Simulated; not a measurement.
Ge: single-point calculation

Ge (8 atoms in the cell), computed with DFT r2SCAN, scalar-relativistic, plane waves, PAW, no spin polarisation.

The structure derives from a Materials Project entry. It belongs to a series of runs on one base structure; here: all atoms moved at random, sigma 0.02 A a component. Figures and captions count atoms from 1; the log counts them from 0 in places.

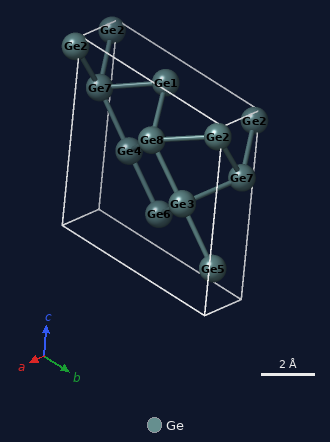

Figure 1. The input geometry (ball-and-stick view of the cell of the calculation, seen slightly off an axis; atoms are numbered from 1 in the order of the input). An atom can appear more than once, as a periodic image. Near neighbours in the periodic cell (some may lie outside the picture): Ge has 6 Ge at 2.68 to 2.75 Å.

### The input
```yaml
crystal:
  lattice:
    - [-3.8387531451, 0.0, 0.0]
    - [0.0, 6.648915485, 0.0]
    - [1.9193765725, -3.3244577425, -6.2133747917]
  atoms:
    - { symbol: Ge, position: [0.4687229411, 0.4700045459, 0.9334491548] }
    - { symbol: Ge, position: [0.9584083277, 0.9632430137, 0.9252118871] }
    - { symbol: Ge, position: [0.7153650763, 0.7145254633, 0.4305784946] }
    - { symbol: Ge, position: [0.2130351998, 0.2122119603, 0.4273487768] }
    - { symbol: Ge, position: [0.5862164115, 0.927280914, 0.1790905723] }
    - { symbol: Ge, position: [0.0941550973, 0.4226188579, 0.1838899743] }
    - { symbol: Ge, position: [0.3381796535, 0.0051992779, 0.6750199515] }
    - { symbol: Ge, position: [0.8413172927, 0.500315967, 0.6762111887] }
basis:
  ecutwfc: 500
kpoints:
  mp_grid: { grid: [10, 10, 10] }
hamiltonian:
  xc: r2scan
scf:
  occupations: { method: gaussian, width: 0.15 }
output:
  forces: true
  stress: true
  eigenvalues: true
```

Machine: 2 threads of AMD EPYC (Zen 5), 32 GiB of memory available, shared host.

Run as:
```bash
dft run input.yaml --threads 2 --pin off --max-ram 5120MiB --backend cpu --events-out ev --progress --plain --runs-dir out
```

### Output
```
Engine: dft, x86_64-unknown-linux-gnu
Pseudopotentials: kind: paw
Pseudopotential: Ge, paw, valence charge 14, recommended cutoff 500 eV (meta_gga), Ge.paw
Functional definition: r2SCAN
  parameter k0 = 0.174
  parameter k1 = 0.065
  parameter a1 = 4.9479
  exchange = r2scan_x(k0 = k0, k1 = k1, a1 = a1)
  correlation = r2scan_c
Crystal: 8 atoms, lattice volume = 158.587 Å³
Basis set: ecut = 500 eV, 4005 PW (Γ), exchange–correlation on 120×200×216 points (64 copies of the dense FFT grid, shifted against one another)
Bands: 68, of which v1, the nominal top of the filled ones, is band 56 counted from 1 (55 counted from 0)
Symmetry: 1 space group operations
Space group: P1 (ITA 1), of the structure as read, at distance tolerance 5.4e-5 Å
k-points: 504 of 1000 (time reversal used)
Non-local potential: Ge, projectors of the file, l = 0: 2, l = 1: 2, l = 2: 3, l = 3: 1
PAW form: soft (Blöchl's): semilocal exchange-correlation on the pseudo side does not see the compensation charge
PAW frozen core: Ge, regenerated for the run's functional (the file was generated under x = pbe(κ = 0.804, μ = 0.2195149727645171), c = pbe(β = 0.06672455060314922))
PAW one-centre angular grid: Ge, 590 points (default); XC on 160 Gauss nodes
Initial density: superposition of atomic densities (neutral atoms: chi_scale 0, normalization atom), corrected by the library's trained network
Initial wavefunctions: pseudopotential atomic-orbital guess
Functional: x = r2scan, c = r2scan; τ floored in thin density (d = 2e-4 eV/Å³)
SCF iter   1: F=—  HF=-34420.014540 eV  |F-HF|=—  |Δ(HF+E_count)|=         —  Δρ=7.16e-3  dr2=3.59e-2  dr2_τ=6.22e-3  ethr=1.77e-3  ⟨swp⟩=5.6  Hψ=119320  notcnv=0  defer=161
preconditioner: auto → Kerker (q_TF=auto, 2.575 Å⁻¹)  [metal: Δε(μ)=0.001 eV  Ē_g=23.277 eV  σ=0.150 eV  W_gap=0.00  n_scr=46 (ndim 8)  ℏωp=31.2 eV  f_vac=0.001  D(μ)=3.10/eV (n_scr^D=14)]
SCF iter   2: F=—  HF=-34420.072079 eV  |F-HF|=—  |Δ(HF+E_count)|=   5.75e-2  Δρ=2.48e-3  dr2=8.43e-3  dr2_τ=9.73e-5  ethr=3.20e-5  ⟨swp⟩=2.0  Hψ=70676  notcnv=0  defer=1401
SCF iter   3: F=—  HF=-34420.072661 eV  |F-HF|=—  |Δ(HF+E_count)|=   5.82e-4  Δρ=1.68e-3  dr2=4.55e-3  dr2_τ=2.78e-5  ethr=7.53e-6  ⟨swp⟩=1.0  Hψ=32092  notcnv=0  defer=1401
SCF iter   4: F=—  HF=-34420.072666 eV  |F-HF|=—  |Δ(HF+E_count)|=   4.64e-6  Δρ=3.54e-4  dr2=2.55e-4  dr2_τ=1.10e-6  ethr=4.06e-6  ⟨swp⟩=2.0  Hψ=39860  notcnv=0  defer=1401
SCF iter   5: F=—  HF=-34420.072690 eV  |F-HF|=—  |Δ(HF+E_count)|=   2.45e-5  Δρ=8.01e-5  dr2=1.44e-5  dr2_τ=1.82e-7  ethr=2.28e-7  ⟨swp⟩=3.0  Hψ=61588  notcnv=0  defer=1401
SCF iter   6: F=—  HF=-34420.072737 eV  |F-HF|=—  |Δ(HF+E_count)|=   4.69e-5  Δρ=4.55e-5  dr2=3.57e-6  dr2_τ=4.25e-8  ethr=1.28e-8  ⟨swp⟩=2.0  Hψ=60390  notcnv=0  defer=1401
SCF iter   7: F=—  HF=-34420.072735 eV  |F-HF|=—  |Δ(HF+E_count)|=   2.17e-6  Δρ=1.34e-5  dr2=2.96e-7  dr2_τ=3.14e-9  ethr=3.18e-9  ⟨swp⟩=2.0  Hψ=60394  notcnv=0  defer=1401
SCF iter   8: F=-34420.072735 eV  HF=-34420.072735 eV  |F-HF|=6.32e-9  |Δ(HF+E_count)|=   1.40e-7  Δρ=2.43e-6  dr2=8.29e-9  dr2_τ=1.35e-10  ethr=8.93e-11  ⟨swp⟩=8.5  Hψ=131062  notcnv=0
SCF 1 converged in 8 iterations: F = -34420.072735 eV  dr2 = 8.29e-9
  greatest PAW one-centre occupation: 0.998 electrons in one spin orbital (limit 2), on the Ge atom at site 1 (counted from 0), in its partial waves of l = 2
SCF converged after 8 iterations
Free energy (F): -34420.072735 eV
Harris-Foulkes:  -34420.072735 eV  (|F-HF|=6.32e-9)
Internal energy: -34420.037555 eV  (E = F + TS)
E sigma→0 (E₀):  -34420.055145 eV
Entropy (-TS):   -0.035180 eV (-4.398 meV/atom)
Fermi energy:    10.068750 eV
--- Per-component energies (eV) ---
  E_band       = -1070.634372
  E_kinetic    = 882.602511
  E_local      = -17912.100461  (includes V_loc(G=0)·N_el)
  E_nonlocal   = 3341.892099
  E_hartree    = 7849.000041
  E_xc         = -552.117546
  E_vxc        = -543.555400  (∫ρ·V_xc dr)
  E_paw        = -16253.685589  (= ΣΔE_a)
  E_vpaw       = -2568.803817  (= ΣTr[D̂ρ^β])
  E_aug_tail   = 0.000091  (compensation charges beyond the density's cutoff)
  E_vtau       = 31.333148  (kinetic-family band-sum trace: ∫τ·v_τ [+ j·A + Jᵃ·Aᵃ] dr)
  E_ewald      = -11766.942574
  E_core_change = -8.686126  (= ΣΔE_core)
  E_smearing   = -0.035180  (= −TS)
  E_closure    = -0.000000  (closes the sum)
  Σ components = -34420.072735   (vs F -34420.072735, Δ=0.00e0)
--- Forces (eV/Å), atoms counted from 1 ---
  atom   1  Ge    -0.00481517    -0.05004835     0.00691401
  atom   2  Ge    -0.03377167    -0.00905217     0.00671248
  atom   3  Ge    -0.02130053    -0.00760666     0.02984615
  atom   4  Ge    -0.00960370    -0.00763281    -0.04353760
  atom   5  Ge    -0.03461956    -0.10504396     0.07805111
  atom   6  Ge     0.02194708     0.06329041     0.12087363
  atom   7  Ge     0.03471375     0.04492408    -0.08357165
  atom   8  Ge     0.04744834     0.07116796    -0.11529048
  max |Σ_I F_I| component: 2.34e-6 eV/Å
--- Stress (GPa, compression-positive) ---
        0.060399       0.045529      -0.009965
        0.045529      -0.100987      -0.007340
       -0.009965      -0.007340       0.224529
  P = ⅓ Tr σ = 0.0613 GPa (0.613 kbar)
--- Band table (eV; the first three rows and the last of 504) ---
  k-point 0: bands = ["-15.3263", "-15.3237", "-15.3109", "-15.3082", "-15.3024", "-15.2913", "-15.2843", "-15.2459", "-15.2383", "-15.2244", "-15.2184", "-15.1810", "-15.1786", "-15.1769", "-15.1742", "-15.1727", "-15.1720", "-15.1679", "-15.1670", "-15.1635", "-15.1623", "-15.1612", "-15.1607", "-15.1596", "-15.1571", "-15.1562", "-15.1554", "-15.1545", "-15.1531", "-15.1514", "-15.1472", "-15.1154", "-15.1074", "-15.1046", "-15.0657", "-15.0651", "-15.0597", "-15.0562", "-15.0251", "-15.0211", "-3.5417", "-0.0282", "0.0358", "0.3050", "0.5838", "1.8060", "1.9049", "8.1171", "8.2483", "8.3181", "8.3652", "8.8186", "8.8600", "9.1237", "9.4050", "9.4779", "10.8892", "11.2260", "11.2337", "12.4098", "12.8589", "12.8879", "13.3411", "13.4040", "14.7918", "15.2640", "15.3650", "15.9761"]
  k-point 1: bands = ["-15.3253", "-15.3226", "-15.3102", "-15.3072", "-15.3031", "-15.2898", "-15.2822", "-15.2501", "-15.2377", "-15.2245", "-15.2137", "-15.1863", "-15.1852", "-15.1845", "-15.1840", "-15.1823", "-15.1778", "-15.1696", "-15.1676", "-15.1654", "-15.1641", "-15.1609", "-15.1572", "-15.1558", "-15.1527", "-15.1511", "-15.1499", "-15.1487", "-15.1475", "-15.1431", "-15.1426", "-15.1163", "-15.1103", "-15.1013", "-15.0666", "-15.0654", "-15.0635", "-15.0513", "-15.0266", "-15.0225", "-3.5018", "-0.3299", "-0.2482", "0.2464", "1.2740", "1.7250", "2.1412", "7.6116", "7.7286", "7.7953", "8.6535", "8.8674", "9.1995", "9.4382", "9.5067", "9.8519", "10.8797", "11.1696", "11.1730", "12.3396", "12.8221", "12.8897", "12.9157", "14.0454", "14.8492", "14.9963", "15.1309", "15.2269"]
  k-point 2: bands = ["-15.3222", "-15.3197", "-15.3088", "-15.3046", "-15.3037", "-15.2863", "-15.2765", "-15.2575", "-15.2375", "-15.2243", "-15.2049", "-15.2002", "-15.2001", "-15.1969", "-15.1958", "-15.1921", "-15.1886", "-15.1723", "-15.1688", "-15.1650", "-15.1643", "-15.1615", "-15.1577", "-15.1551", "-15.1487", "-15.1485", "-15.1409", "-15.1373", "-15.1368", "-15.1287", "-15.1284", "-15.1182", "-15.1130", "-15.0974", "-15.0700", "-15.0662", "-15.0653", "-15.0455", "-15.0307", "-15.0264", "-3.3821", "-0.9884", "-0.4865", "0.3754", "1.8276", "2.1664", "2.5054", "6.6105", "7.0482", "7.4968", "8.1967", "9.1952", "9.5346", "9.6033", "9.9121", "10.7630", "10.9080", "10.9963", "11.0247", "12.1550", "12.6327", "12.9757", "12.9786", "13.9950", "14.4654", "14.8001", "14.8833", "15.0134"]
  k-point 503: bands = ["-15.3099", "-15.2988", "-15.2902", "-15.2794", "-15.2707", "-15.2466", "-15.2392", "-15.2380", "-15.2287", "-15.2238", "-15.2209", "-15.1979", "-15.1827", "-15.1808", "-15.1785", "-15.1757", "-15.1736", "-15.1709", "-15.1675", "-15.1671", "-15.1627", "-15.1623", "-15.1597", "-15.1589", "-15.1555", "-15.1539", "-15.1528", "-15.1509", "-15.1501", "-15.1495", "-15.1472", "-15.1450", "-15.1188", "-15.1084", "-15.1081", "-15.0925", "-15.0754", "-15.0623", "-15.0585", "-15.0361", "-0.7853", "0.0107", "0.0805", "0.3330", "1.7440", "1.8405", "2.8591", "3.3760", "4.6122", "5.7144", "7.1198", "8.1320", "8.2649", "8.3013", "8.3523", "8.8415", "8.8890", "11.1258", "11.2512", "11.3675", "11.7990", "12.8111", "13.3555", "13.4158", "14.5551", "15.9866", "16.1007", "17.2486"]
```

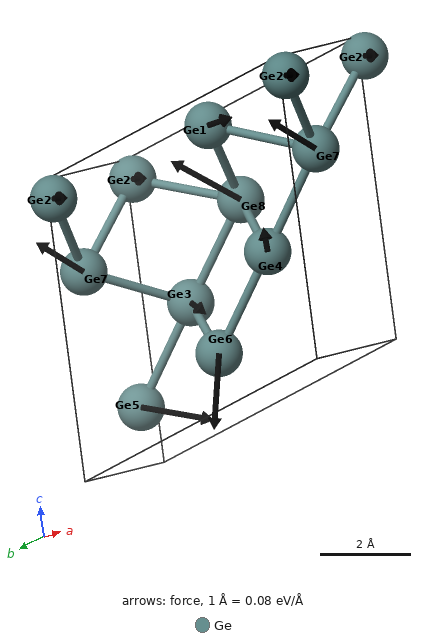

Figure 2. Forces on the atoms as black arrows (ball-and-stick view of the cell of the calculation, seen at an oblique angle; atoms are numbered from 1 in the order of the input). The largest act on Ge6, Ge8 (0.14 eV/Å); Ge5 (0.14 eV/Å); Ge7 (0.10 eV/Å); Ge1, Ge4 (0.05 eV/Å). The geometry is not a stationary point of this energy.

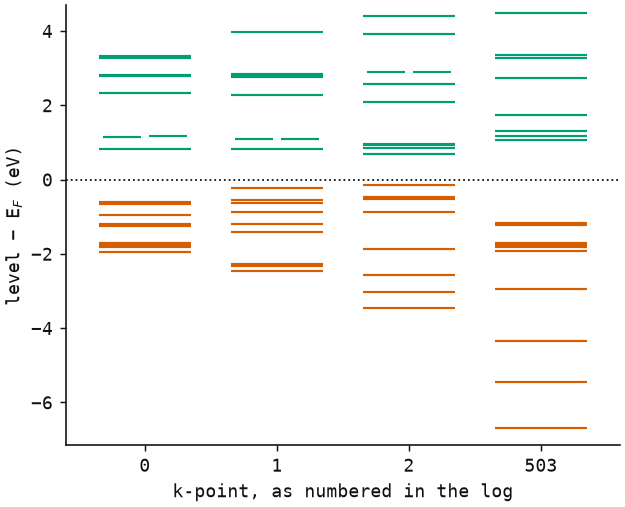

Figure 3. Kohn–Sham levels near the Fermi level (dotted) at the few k-points that the log prints; levels within 0.02 eV of each other stand side by side. The system is metallic on the full mesh.

### Results in brief

- outcome: converged
- space group (tolerance 0.01 Å): P1 (1)
- electrons treated: 112
- free energy: −34420.0727 eV
- Fermi energy: 10.069 eV
- gap on the k-point mesh: none (metallic)
- pressure: 0.06 GPa
- largest force (length of the vector): 0.144 eV/Å
- wall time: 1.8 min (CPU time 3.6 min)
- peak memory: 4.2 GiB
